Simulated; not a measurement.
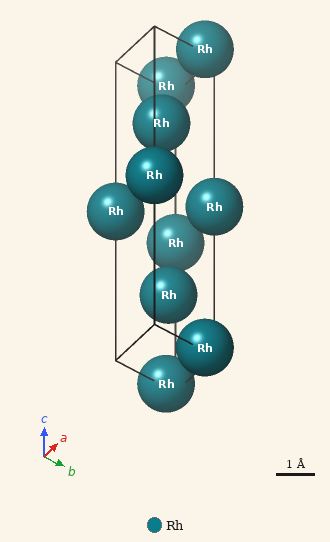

Fig. 1: The structure as given in the input (spheres-only view of the cell of the calculation, seen at an oblique angle).

Single-point calculation, with input and output: Rh

Rh (Cm, 4 atoms in the cell), computed with DFT PBEsol, scalar-relativistic, plane waves, PAW, no spin polarisation.

The structure derives from a Materials Project entry. It belongs to a series of runs on one base structure; here: atom 1 (Rh) moved +0.338 A towards its neighbour atom 2 (Rh) at 3.782 A. Figures and captions count atoms from 1; the log counts them from 0 in places.

**Input file**
```yaml
crystal:
  lattice:
    - [2.6754312347, 0.0, 0.0]
    - [-1.3377156174, 2.3169914153, 0.0]
    - [0.0, 0.0, 8.7271387725]
  atoms:
    - { symbol: Rh, position: [-0.0594911464, -0.1189822928, 0.0223091799] }
    - { symbol: Rh, position: [0.3333333333, 0.6666666667, 0.25] }
    - { symbol: Rh, position: [0.0, 0.0, 0.5] }
    - { symbol: Rh, position: [0.6666666667, 0.3333333333, 0.75] }
basis:
  ecutwfc: 420
kpoints:
  mp_grid: { grid: [24, 24, 6] }
hamiltonian:
  xc: pbesol
scf:
  occupations: { method: gaussian, width: 0.15 }
output:
  forces: true
  stress: true
  eigenvalues: true
  write_density: true
  write_potential: true
  elf: true
  volumetric_format: npy
```

Hardware: 1 thread of Intel Xeon @ 2.50GHz (Skylake/Cascade Lake), 189 GiB of memory available, shared host.

Launch command:
```bash
dft run input.yaml --threads 1 --pin off --max-ram 2560MiB --backend cpu --events-out ev --progress --plain --runs-dir out
```

**The program's output**
```
Engine: dft, x86_64-unknown-linux-gnu
Pseudopotentials: kind: paw
Pseudopotential: Rh, paw, valence charge 17, recommended cutoff 420 eV (normal), Rh.paw
Functional definition: PBEsol
  exchange = pbesol_x
  correlation = pbesol_c
Crystal: 4 atoms, lattice volume = 54.099 Å³
Basis set: ecut = 420 eV, 1091 PW (Γ), exchange–correlation on 36×36×120 points (8 copies of the dense FFT grid, shifted against one another)
Bands: 41, of which v1, the nominal top of the filled ones, is band 34 counted from 1 (33 counted from 0)
Symmetry: 2 space group operations
Space group: Cm (ITA 8), of the structure as read, at distance tolerance 3.8e-5 Å
k-points: 914 of 3456 (time reversal used)
Non-local potential: Rh, projectors of the file, l = 0: 3, l = 1: 2, l = 2: 2, l = 3: 1
PAW form: soft (Blöchl's): semilocal exchange-correlation on the pseudo side does not see the compensation charge
PAW frozen core: Rh, regenerated for the run's functional, and the local potential with it (the file was generated under x = pbe(κ = 0.804, μ = 0.2195149727645171), c = pbe(β = 0.06672455060314922))
PAW one-centre angular grid: Rh, 590 points (default); XC on 64 Gauss nodes
Initial density: superposition of atomic densities (neutral atoms: chi_scale 0, normalization atom), corrected by the library's trained network
Initial wavefunctions: pseudopotential atomic-orbital guess
Functional: x = pbesol(κ = 0.804, μ = 0.12345679012345678), c = pbesol(β = 0.046)
SCF iter   1: F=—  HF=-25354.544338 eV  |F-HF|=—  |Δ(HF+E_count)|=         —  Δρ=1.32e-2  dr2=9.56e-2  ethr=1.77e-3  ⟨swp⟩=5.8  Hψ=129922  notcnv=0  defer=31
preconditioner: auto → Kerker (q_TF=auto, 2.834 Å⁻¹)  [metal: Δε(μ)=0.000 eV  Ē_g=6.700 eV  σ=0.150 eV  W_gap=0.00  n_scr=24 (ndim 8)  ℏωp=30.3 eV  f_vac=0.000  D(μ)=5.75/eV (n_scr^D=66)]
SCF iter   2: F=—  HF=-25354.533887 eV  |F-HF|=—  |Δ(HF+E_count)|=   1.05e-2  Δρ=6.08e-3  dr2=2.04e-2  ethr=1.41e-4  ⟨swp⟩=1.0  Hψ=44786  notcnv=0  defer=32
SCF iter   3: F=—  HF=-25354.530362 eV  |F-HF|=—  |Δ(HF+E_count)|=   3.52e-3  Δρ=1.03e-3  dr2=5.23e-4  ethr=3.00e-5  ⟨swp⟩=2.5  Hψ=51367  notcnv=0  defer=32
SCF iter   4: F=—  HF=-25354.530362 eV  |F-HF|=—  |Δ(HF+E_count)|=   1.27e-8  Δρ=1.42e-4  dr2=5.62e-5  ethr=7.69e-7  ⟨swp⟩=1.7  Hψ=50683  notcnv=0  defer=32
SCF iter   5: F=—  HF=-25354.530352 eV  |F-HF|=—  |Δ(HF+E_count)|=   1.06e-5  Δρ=5.83e-5  dr2=3.89e-6  ethr=8.26e-8  ⟨swp⟩=1.0  Hψ=36934  notcnv=0  defer=32
SCF iter   6: F=—  HF=-25354.530351 eV  |F-HF|=—  |Δ(HF+E_count)|=   2.97e-7  Δρ=1.54e-5  dr2=5.51e-7  ethr=5.72e-9  ⟨swp⟩=1.9  Hψ=51232  notcnv=0  defer=32
SCF iter   7: F=-25354.530351 eV  HF=-25354.530351 eV  |F-HF|=1.10e-8  |Δ(HF+E_count)|=   3.08e-8  Δρ=5.39e-6  dr2=1.65e-8  ethr=1.47e-10  ⟨swp⟩=10.1  Hψ=229143  notcnv=0
SCF 1 converged in 7 iterations: F = -25354.530351 eV  dr2 = 1.65e-8
  greatest PAW one-centre occupation: 1.000 electrons in one spin orbital (limit 2), on the Rh atom at site 1 (counted from 0), in its partial waves of l = 0
```

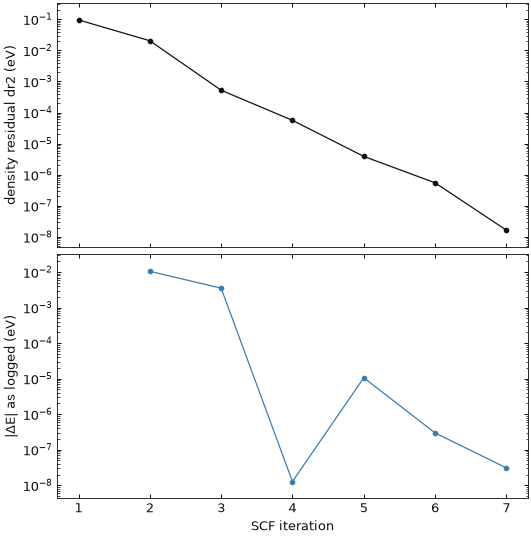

Fig. 2: Convergence of the self-consistent field: density residual dr2 and size of the energy change against the SCF iteration. The residual falls at every step.

```
SCF converged after 7 iterations
Free energy (F): -25354.530351 eV
Harris-Foulkes:  -25354.530351 eV  (|F-HF|=1.10e-8)
Internal energy: -25354.464930 eV  (E = F + TS)
E sigma→0 (E₀):  -25354.497641 eV
Entropy (-TS):   -0.065421 eV (-16.355 meV/atom)
Fermi energy:    22.770785 eV
--- Per-component energies (eV) ---
  E_band       = -322.652405
  E_kinetic    = 2296.898656
  E_local      = -6284.104432  (includes V_loc(G=0)·N_el)
  E_nonlocal   = 1426.177515
  E_hartree    = 2219.524677
  E_xc         = -883.734486
  E_vxc        = -1113.581172  (∫ρ·V_xc dr)
  E_paw        = -14095.718303  (= ΣΔE_a)
  E_vpaw       = -1087.090276  (= ΣTr[D̂ρ^β])
  E_aug_tail   = 0.003213  (compensation charges beyond the density's cutoff)
  E_ewald      = -10034.616569
  E_core_change = 1.104799  (= ΣΔE_core)
  E_smearing   = -0.065421  (= −TS)
  E_closure    = -0.000000  (closes the sum)
  Σ components = -25354.530351   (vs F -25354.530351, Δ=0.00e0)
--- Forces (eV/Å), atoms counted from 1 ---
  atom   1  Rh    -0.00000000     0.88445904    -2.99335144
  atom   2  Rh     0.00000000    -0.76072427     2.11375636
  atom   3  Rh    -0.00000000     0.10613809     0.29228347
  atom   4  Rh     0.00000000    -0.22987983     0.58730334
  max |Σ_I F_I| component: 8.27e-6 eV/Å
--- Stress (GPa, compression-positive) ---
        4.492317       0.000000       0.000000
        0.000000       1.761863      -1.642794
        0.000000      -1.642801       8.000359
  P = ⅓ Tr σ = 4.7515 GPa (47.515 kbar)
--- Band table (eV; the first three rows and the last of 914) ---
  k-point 0: bands = ["-56.3070", "-56.0780", "-56.0582", "-55.8818", "-24.6119", "-24.0602", "-23.9371", "-23.8954", "-23.7876", "-23.6711", "-23.6421", "-23.6334", "-23.6218", "-23.5637", "-23.4927", "-23.4668", "14.5234", "16.1159", "16.3300", "16.5641", "19.0336", "19.1388", "19.2648", "19.3904", "19.4712", "19.5524", "19.7079", "20.0066", "20.0232", "20.1255", "20.1546", "20.8141", "21.4044", "21.8864", "21.9327", "22.4411", "22.6677", "23.0404", "23.3473", "23.4655", "31.2079"]
  k-point 1: bands = ["-56.3069", "-56.0791", "-56.0571", "-55.8819", "-24.6083", "-24.0902", "-23.9371", "-23.8580", "-23.7873", "-23.6712", "-23.6426", "-23.6333", "-23.6227", "-23.5733", "-23.4929", "-23.4668", "14.5902", "15.9816", "16.2332", "16.6517", "18.9674", "19.1909", "19.2697", "19.4097", "19.4688", "19.6368", "19.8028", "19.9505", "20.0220", "20.0937", "20.2517", "20.8533", "21.4495", "21.8851", "21.9125", "22.4432", "22.6765", "23.0322", "23.1938", "23.3325", "31.5443"]
  k-point 2: bands = ["-56.3068", "-56.0810", "-56.0551", "-55.8820", "-24.6008", "-24.1338", "-23.9371", "-23.7982", "-23.7817", "-23.6714", "-23.6453", "-23.6330", "-23.6280", "-23.5943", "-23.4933", "-23.4668", "14.7768", "15.6140", "16.2192", "16.7056", "18.9672", "19.1718", "19.2823", "19.4509", "19.4768", "19.6864", "19.8741", "19.9034", "19.9839", "20.0402", "20.7605", "20.9291", "21.5627", "21.8435", "21.8782", "22.4372", "22.5289", "22.6984", "23.0178", "23.3005", "32.3903"]
  k-point 913: bands = ["-56.1989", "-56.0162", "-55.9791", "-55.8069", "-24.5141", "-24.4764", "-24.1775", "-24.0624", "-24.0418", "-23.9748", "-23.9026", "-23.8753", "-23.8490", "-23.8173", "-23.7257", "-23.6015", "17.0459", "17.1899", "17.5363", "17.7166", "18.0737", "18.2060", "18.4328", "18.6532", "19.5126", "19.6320", "19.7898", "20.1092", "20.4245", "20.7295", "21.4122", "21.6732", "22.4454", "22.8320", "23.4791", "23.6326", "25.9019", "25.9879", "29.5583", "29.5991", "32.9550"]
```

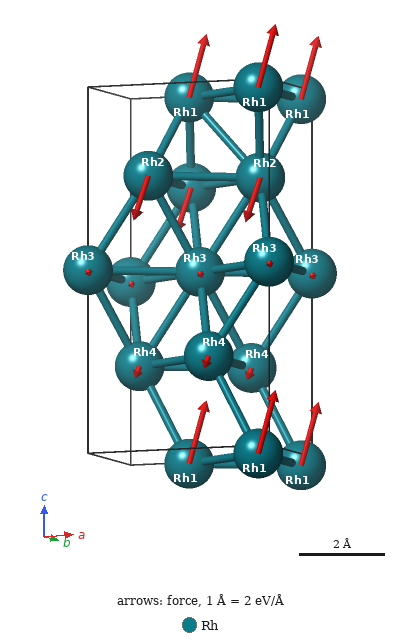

Fig. 3: Forces on the atoms as red arrows (ball-and-stick view of the cell 2 times as large as that of the calculation, set on its symmetry axes, seen at an oblique angle; atoms are numbered from 1 in the order of the input). The largest act on Rh1 (3.12 eV/Å); Rh2 (2.25 eV/Å). The geometry is not a stationary point of this energy.

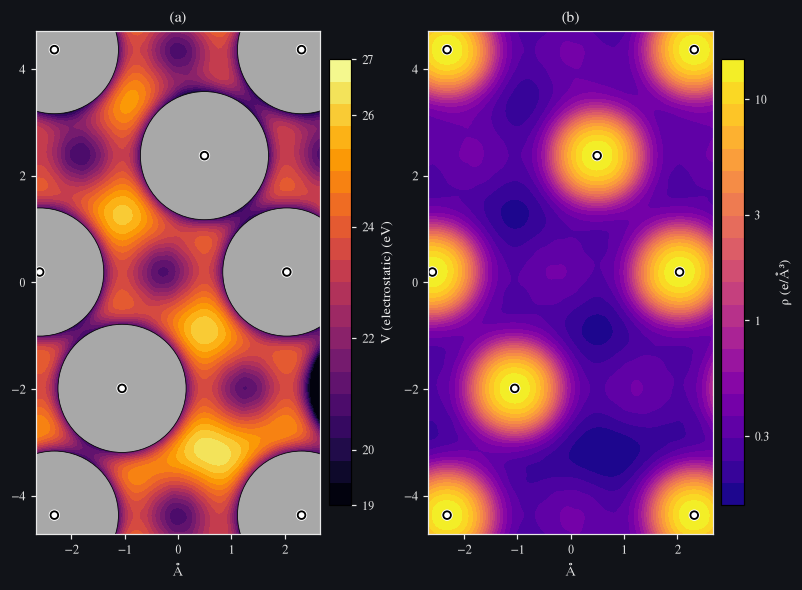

Fig. 4: (a) electrostatic potential (local pseudopotential plus Hartree) felt by an electron; (b) valence pseudo-density on the (010) plane of the conventional cell. Circles mark the nuclei in the plane (Rh). Grey discs, where drawn, cover atomic cores. The section cuts through Rh sites. Rh–Rh (2.69 Å): ρ at the midpoint is about 0.37 e/Å³. Away from the nuclei the density in this plane falls to 0.15 e/Å³ at its lowest. Outside the cores the potential energy rises away from the atoms and is highest about 1.9 Å from the nearest atoms; outside the discs it spans about 7 eV, and its zero is arbitrary. The fields are those of the smooth PAW valence density.

**Summary**

| quantity | value |
| --- | --- |
| outcome | converged |
| space group (tolerance 0.01 Å) | Cm (8) |
| electrons treated | 68 |
| free energy | −25354.5304 eV |
| Fermi energy | 22.771 eV |
| gap on the k-point mesh | none (metallic) |
| pressure | 4.75 GPa |
| largest force (length of the vector) | 3.121 eV/Å |
| wall time | 5.4 min |
| peak memory | 1.5 GiB |
